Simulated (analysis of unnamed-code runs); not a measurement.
# Mg_Al in AlN: formation energy and charge states

Mg on an Al site (Mg_Al) in AlN (P6₃mc), in a supercell of 72 atoms. The energies are PBEsol results of SIESTA. Formation energies are given with chemical potentials of the pure elements. For Al that is the Al-rich limit. Other conditions shift all charge states alike, by an amount that depends on the compounds of Mg too. Each straight piece belongs to one charge state, whose charge is the slope; dots mark the transition levels.

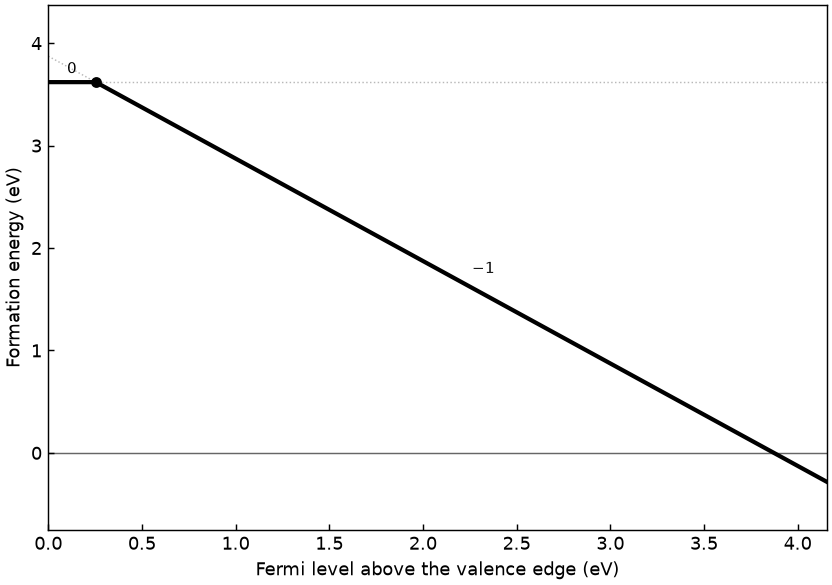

From the valence edge to the conduction edge the lowest charge state goes 0 → −1. The transition level is ε(0/−1) = 0.25 eV above the valence edge. The formation energy is negative above about 3.9 eV; the crystal would take up the defect until the Fermi level leaves that range.

Charge states from 0 to −1 were run. Charged states carry corrections for the periodic images and the potential's zero, of up to 0.24 eV. The gap of 4.15 eV is that of PBEsol, which is as a rule too small; with a hybrid functional levels can move by an eV or more too. Mg is taken from the pure element. If one of its compounds is more stable under these conditions, the defect costs more, by the same amount in every charge state.

Values given without a source come from calculations.

Measured cost of this study's runs, whether or not they are used above, all on 1 thread of Arm Neoverse V1, shared host:

| program | run | level | formula | atoms | charge | k-mesh | cutoff | basis | runs | wall time |
| --- | --- | --- | --- | --- | --- | --- | --- | --- | --- | --- |
| Quantum ESPRESSO's pw.x | SCF | PBEsol | AlN | 4 | 0 | 12×12×6 | 1142.9 eV | – | 1 | 2.3 min |
| Quantum ESPRESSO's pw.x and pp.x | SCF and post-processing | PBEsol | MgAl35N36 | 72 | -1 | – | 1142.9 eV | – | 1 | 12 min |
| Quantum ESPRESSO's pw.x and pp.x | SCF and post-processing | PBEsol | AlN | 72 | 0 | – | 1142.9 eV | – | 1 | 13 min |
| Quantum ESPRESSO's pw.x and pp.x | SCF and post-processing | PBEsol, spin-polarised | MgAl35N36 | 72 | 0 | – | 1142.9 eV | – | 1 | 35 min |
